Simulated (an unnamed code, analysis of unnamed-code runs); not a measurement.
# Fe_Al (0) in a 64-atom cell of AlP (F-43m), part 2 of 2

Wanted: the geometry of Fe_Al at charge 0 in AlP (F-43m), and the states that it brings. We take a cell of 64 host atoms with 1 Al taken out and 1 Fe put in.

unnamed code; plane-wave PAW DFT, PBE+U (4 eV); relaxation and single points of a defect supercell.

So far: The structure; Relaxing the atoms, PBE+U (4 eV).

In doubt: warnings of the run leave room for a lower electronic state (step 2), so energies may not be the lowest and differences between runs may mislead.

## (2) Relaxing the atoms, PBE+U (4 eV) (continued)

Level of this step: plane-wave PAW DFT, PBE+U; relaxation of all atoms of a defect supercell (unnamed code).

Step by step:

```tsv
step	energy less that of the first step (eV)	largest force component (eV/Å)
1	0.0000	0.9646
2	-0.8730	0.3530
3	-0.7759	0.6400
4	-0.9711	0.0769
5	-0.9543	0.1583
6	-0.9738	0.0163
7	-0.9740	0.0074
```

Relaxation steps 3, 5 were tried and not accepted.

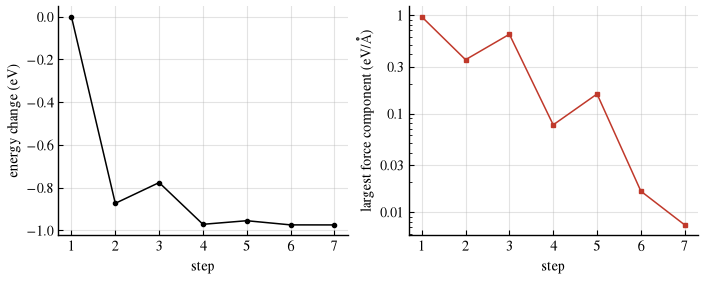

Energy and largest force along the relaxation.

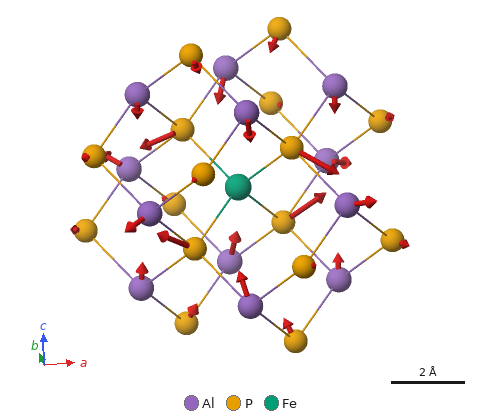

Displacements in the relaxation from the typed sites near the centre, exaggerated, the mean shift taken out; the longest in the cell stands for 0.05 Å.

The atoms that moved most (Å, from the sites as typed, ahead of the random displacement, the mean shift of all atoms taken out):

```tsv
atom	dx	dy	dz	length
P46	0.041	-0.022	0.022	0.051
P53	0.042	0.021	-0.021	0.051
P8	-0.037	0.021	0.023	0.048
P31	-0.037	-0.020	-0.021	0.048
Al50	0.005	0.029	0.014	0.032
Al42	0.004	-0.028	-0.014	0.032
Al58	-0.008	-0.027	0.012	0.031
Al28	-0.022	0.011	-0.018	0.031
```

The largest force component ends at 0.0074 eV/Å, within the tolerance of 0.01 eV/Å. The energy fell by 0.97 eV, counted from the randomly displaced start.

Neighbours of Fe57 at the end:

```tsv
atom	distance (Å)
P31	2.406
P8	2.407
P53	2.409
P46	2.411
Al50	3.863
Al58	3.866
Al42	3.866
Al34	3.867
Al19	3.879
Al27	3.880
Al59	3.881
Al51	3.881
Al28	3.921
Al60	3.923
Al12	3.924
Al44	3.925
```

## (3) Single point on the relaxed structure

Defect states can disperse in a cell of this size, so the energy is taken again at a 2×2×2 shifted mesh, on the relaxed structure. This run also reports how far each state near the gap is spread, and the spin density at the nuclei.

The sampling is now a 2×2×2 shifted mesh.

q0_M3.point/input.yaml

```yaml
crystal:
  checkpoint: "../q0_M3.relax_smeared.run"
  host: checkpoint
basis:
  ecutwfc: 420
  xc_grid: 2
hamiltonian:
  xc: pbe
  hubbard: { sites: [{ species: Fe, l: d, u_eff: 4.0 }] }
kpoints:
  mp_grid: { grid: [2, 2, 2], shift: [0.5, 0.5, 0.5] }
magnetization:
  spin_polarized: true
  initial_magnetization: 3
  spin_locking: { lock_magnetization: hard }
scf:
  occupations: { method: fermi_dirac, width: 0.01 }
  max_iter: 60
output:
  forces: true
  eigenvalues: true
  charged_corrections:
    epsilon: 8.12
    static_epsilon: 10.38
    defect_position: [0.5, 0.5, 0.5]
  eigenstates: { localisation: true }
  populations: true
  efg: {}
checkpoint:
  read: "../q0_M3.relax_smeared.run"
  write: "../q0_M3.point.run"
  compress: false
  write_wavefunctions: false
  write_every: 100000
```

Started as:

```sh
> dft run input.yaml --threads 4 --pin off --max-ram 7536MiB --backend cpu --events-out ev --progress --plain --runs-dir out
```

Numbers of over 12 decimals in the logs are rounded to 6 here.

Output:

```text
[...]
crystal.checkpoint: the structure is that of <dir>, a `relax` run, at its step 7: its result, under pbe at a charge of 0 e; 64 atoms read, 1 with a starting moment; crystal.structure_sha256 for this input is
[...]
Crystal: 64 atoms, lattice volume = 1336.253 Å³
Basis set: ecut = 420 eV, 26001 PW (Γ), exchange–correlation on 150×150×150 points (8 copies of the dense FFT grid, shifted against one another)
Bands: 200, of which v1, the nominal top of the filled ones, is band 135 counted from 1 (134 counted from 0)
Symmetry: 1 space group operations
[...]
k-points: 4 of 8 (time reversal used)
[...]
Stability of the state it starts from, as read at its close in the collinear treatment: not read negative (Ritz values of 1 − χ₀K, real part plus size of imaginary part, from 1.0 to 2.5, by its mixing steps under no symmetry); [...]
Starting moments: Σ|m| = 3 μB on 1 of 64 sites; this step starts from the density that it was given
[...]
iter 1 solved again at ethr=3.50e-5 eV; its pass at ethr=3.10e-3 eV (dr2=9.41e-2 eV) is discarded
SCF iter   1: F=—  HF=-45360.912348 eV  |F-HF|=—  |Δ(HF+E_count)|=         —  Δρ=1.03e-3 (↑1.03e-3 ↓9.75e-4)  dr2=9.12e-2  dr2_m=1.64e-3  M=3.000 μB ∫|m|=4.344 μB  β_m=0.30  ethr=3.50e-5  ⟨swp⟩=9.8  Hψ=12801  notcnv=0  defer=9
[...]
spin=Collinear: Resta preconditioning applied to the charge; magnetization (m = ρ↑ − ρ↓) channel mixes plain (no charge-response kernel on spin).
SCF iter   2: F=—  HF=-45360.899030 eV  |F-HF|=—  |Δ(HF+E_count)|=   1.33e-2  Δρ=7.47e-4 (↑7.47e-4 ↓5.92e-4)  dr2=3.73e-2  dr2_m=8.28e-4  M=3.000 μB ∫|m|=4.345 μB  β_m=0.54  ethr=3.39e-5  ⟨swp⟩=5.9  Hψ=2298  notcnv=0  defer=1
[...]
SCF iter  12: F=-45360.892796 eV  HF=-45360.892796 eV  |F-HF|=3.30e-8  |Δ(HF+E_count)|=   8.66e-7  Δρ=2.35e-6 (↑7.70e-7 ↓2.35e-6)  dr2=4.58e-8  dr2_m=1.87e-8  M=3.000 μB ∫|m|=4.343 μB  ethr=1.12e-11  ⟨swp⟩=6.0  Hψ=6053  notcnv=0
SCF 1 converged in 12 iterations: F = -45360.892796 eV  dr2 = 4.58e-8
[...]
SCF converged after 12 iterations
[...]
Magnetization: 3.0000 μB (136.0000 up, 133.0000 down)
Absolute magnetization: 4.3467 μB (∫|ρ↑−ρ↓|, with the PAW one-centre terms)
[...]
Per-site moments (μB) at R_I (Å): [(-0.000702731, 0.983471), (-0.000336419, 0.982020), (-0.000461646, 0.982492), [... 61 left out ...]
Free energy (F): -45360.892796 eV
[...]
Internal energy: -45360.886924 eV  (E = F + TS)
E sigma→0 (E₀):  -45360.889860 eV
Entropy (-TS):   -0.005872 eV (-0.092 meV/atom)
Fermi energy:    4.968069 (↑ 4.968069, ↓ 5.741208) eV
[...]
--- Forces (eV/Å), atoms counted from 1 ---
  atom   1  Al     0.00285680     0.00024621     0.00072317
  atom   2  Al     0.01333659    -0.00640666    -0.00592884
  [... 5 atoms left out ...]
  atom   8  P      0.04368021    -0.03617133    -0.04602323
  [... 22 atoms left out ...]
  atom  31  P      0.04498398     0.03498607     0.04193209
  [... 2 atoms left out ...]
  atom  34  Al     0.00750863    -0.02454342     0.01307952
  [... 7 atoms left out ...]
  atom  42  Al     0.00865283     0.02265892     0.01181568
  [... 3 atoms left out ...]
  atom  46  P     -0.06159109     0.03534146    -0.04576912
  [... 3 atoms left out ...]
  atom  50  Al     0.00933458    -0.02340562    -0.00980452
  [... 2 atoms left out ...]
  atom  53  P     -0.06148743    -0.03563871     0.04024963
  [... 3 atoms left out ...]
  atom  57  Fe     0.00892640     0.00159690     0.00328282
  atom  58  Al     0.00815854     0.02431801    -0.01153569
  atom  59  Al     0.01535320     0.02578554     0.00492918
  [... 5 atoms left out ...]
  max |Σ_I F_I| component: 3.06e-5 eV/Å
--- PAW observables at the nuclei: V_zz in 10²¹ V/m², potentials from the cell's mean, atoms counted from 1 ---
  [... 14 lines on atoms farther from the defect left out ...]
  atom   8  P  V_zz =    -1.521464   η = 0.6414   by run symmetry: allowed
            electrostatic potential = -1493.132980 V   contact ρ = 16018.265430 e/Å³   contact ρ_s (e/Å³): all electrons +0.001019, valence +0.025218
  [... 44 lines on atoms farther from the defect left out ...]
  atom  31  P  V_zz =    -1.549115   η = 0.6051   by run symmetry: allowed
[...]
atom  34  Al V_zz =    +0.318964   η = 0.9769   by run symmetry: allowed
[...]
atom  42  Al V_zz =    +0.357017   η = 0.6776   by run symmetry: allowed
[...]
atom  46  P  V_zz =    -1.477460   η = 0.7992   by run symmetry: allowed
[...]
atom  50  Al V_zz =    +0.350488   η = 0.6957   by run symmetry: allowed
[...]
atom  53  P  V_zz =    -1.515913   η = 0.7460   by run symmetry: allowed
[...]
atom  57  Fe V_zz =   +17.521627   η = 0.0816   by run symmetry: allowed
[...]
atom  58  Al V_zz =    -0.313373   η = 0.9931   by run symmetry: allowed
[...]
atom  59  Al V_zz =    -0.350016   η = 0.7908   by run symmetry: allowed
[...]
--- Band table (eV; the first three rows and the last of 8) ---
[...]
[... further k-points left out ...]
Occupation matrices written to <dir>
--- Löwdin populations: 64 sites ---
  site symbol       q [e]    m [muB]
     0     Al      2.6154     0.0001
     1     Al      2.6158     0.0008
  [... 5 atoms left out ...]
     7      P      5.4396    -0.0642
  [... 22 atoms left out ...]
    30      P      5.4422    -0.0593
  [... 2 atoms left out ...]
    33     Al      2.6254     0.0110
  [... 7 atoms left out ...]
    41     Al      2.6258     0.0108
  [... 3 atoms left out ...]
    45      P      5.4345    -0.0747
  [... 3 atoms left out ...]
    49     Al      2.6258     0.0105
  [... 2 atoms left out ...]
    52      P      5.4376    -0.0687
  [... 3 atoms left out ...]
    56     Fe     15.0292     3.4683
    57     Al      2.6253     0.0107
    58     Al      2.6282     0.0064
  [... 5 atoms left out ...]
  spilling = 0.007341 (of n_electrons = 269.000000)
```

The job ended after 3.7 min (4 threads of Arm Neoverse V1, shared host; peak memory 5.6 GiB).

Under PBE+U (4 eV) at a 2×2×2 shifted mesh the largest force component on this structure is 0.06 eV/Å.

States next to the filling edge at the first k-point, on the run's own zero (eigenstates.tsv). The participation number counts the atoms that a state is spread over, of 64; bands count from 0.

```tsv
spin	band	energy (eV)	occupation	participation	largest share on	share
down	127	4.239	1.00	39.0	Fe57	0.09
down	128	4.403	1.00	47.2	P29	0.04
down	129	4.407	1.00	45.3	P30	0.04
down	130	4.428	1.00	39.0	Fe57	0.08
down	131	4.671	1.00	49.0	P5	0.03
down	132	4.683	1.00	50.1	P62	0.03
down	133	6.797	0.00	6.8	Fe57	0.37
down	134	6.858	0.00	15.9	Fe57	0.23
down	135	6.908	0.00	25.1	Fe57	0.17
down	136	7.108	0.00	6.6	Fe57	0.38
down	137	7.178	0.00	4.4	Fe57	0.47
up	130	4.293	1.00	36.1	P13	0.07
up	131	4.415	1.00	44.9	P16	0.03
up	132	4.541	1.00	12.5	P8	0.23
up	133	4.578	1.00	39.3	P63	0.05
up	134	4.586	1.00	37.0	P8	0.08
up	135	4.944	0.92	17.5	P31	0.15
up	136	4.993	0.08	15.4	P53	0.18
up	137	6.989	0.00	60.2	Al2	0.02
up	138	6.993	0.00	60.1	Al4	0.02
up	139	6.998	0.00	60.2	Al1	0.03
up	140	7.655	0.00	59.2	Al60	0.03
```

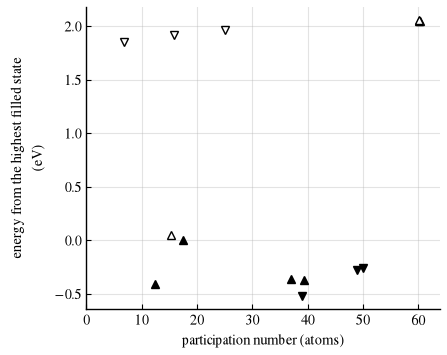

States next to the filling edge at the first k-point: energy against spread. Filled marks are occupied, open marks empty; triangles up and down are the spins.

Löwdin populations of the atoms near the centre, and their excess over far atoms of the same element, which can also hold differences between inequivalent host sites (the log counts sites from 0):

```tsv
atom	distance from the centre (Å)	electrons	excess
Fe57	0.01	15.029	-
P46	2.40	5.435	0.114
P31	2.40	5.442	0.122
P8	2.41	5.440	0.119
P53	2.41	5.438	0.117
Al42	3.86	2.626	0.009
Al58	3.86	2.625	0.009
Al50	3.87	2.626	0.009
```

The largest moments in the atoms' spheres: Fe57 3.26, P46 -0.05, P53 -0.05, P8 -0.05, P31 -0.04, P48 -0.01 μB.

Isotropic hyperfine couplings from the contact spin densities (Fermi contact term with core polarisation, no dipolar part), the largest:

```tsv
atom	isotope	distance from the centre (Å)	contact spin density (e/Å³)	A (MHz)
Fe57	57Fe	0.01	-1.48	-10.6
Al34	27Al	3.87	0.125	7.2
Al42	27Al	3.86	0.125	7.2
Al58	27Al	3.86	0.124	7.1
Al50	27Al	3.87	0.124	7.1
Al51	27Al	3.89	0.0769	4.4
Al59	27Al	3.87	0.0764	4.4
Al27	27Al	3.88	0.0749	4.3
Al19	27Al	3.88	0.0743	4.3
Al44	27Al	3.92	0.0684	3.9
```

## (4) Results

```
charge                                                                 : 0
total moment                                                           : 3.00 μB, locked in the input
energy over the lowest state of this charge, uncorrected               : 0.15 eV
energy gained in the first finished relaxation of this state as set up : 0.97 eV, from the randomly displaced start
largest displacement from the ideal sites                              : 0.05 Å
neighbours of Fe57                                                     : P 2.41, P 2.41, P 2.41, P 2.41, Al 3.86, Al 3.87, Al 3.87, Al 3.87, Al 3.88, Al 3.88, Al 3.88, Al 3.88, Al 3.92, Al 3.92 Å
move of Fe57 off its site                                              : 0.00 Å
states at the filling edge                                             : filled in part
largest moment in an atom's sphere                                     : 3.26 μB on Fe57
```

In words: At charge 0 the cell relaxes by 0.97 eV from its start (a figure that depends in part on that start) in its first finished relaxation; after the last one (PBE+U (4 eV)) atoms stand up to 0.05 Å from the ideal sites. place-levels (PBE+U) holds charge 0 at 5 μB (lowest) and 3 μB (0.15 eV over the lowest), and puts (0/−1) at 0.45 eV above the valence top, with a gap of 1.63 eV. Another run of this charge, with another spin or start, lies 0.15 eV lower under PBE+U (4 eV) at a 2×2×2 shifted mesh, a margin that sampling or further relaxation can turn. The energy fell by 0.974 eV from the randomly displaced start; against the sites as typed, P46 ends farthest off, by 0.05 Å, once the mean shift is taken out. Under PBE+U (4 eV) at a 2×2×2 shifted mesh, some levels at the filling edge are filled in part, under a smearing of 0.01 eV. Keep in mind: the impurity's levels and spin depend on the U chosen (Fe d 4.0 eV).

[Logs are printed without paths, hosts, clocks, repeated set-up lines and the standing remarks that a program may print on its own settings, such as how far it seeks lower states.]

[Hosts, paths, dates, database ids (printed as entryN), source tags and the programs' standing remarks are cut or masked in the printed files.]

[A defect's name tells the site on which it was built; relaxed atoms can leave that site.]

[For some hosts the program warned that the k-mesh of the response run may be too coarse for force constants and the static dielectric constant; such warnings are not shown here.]
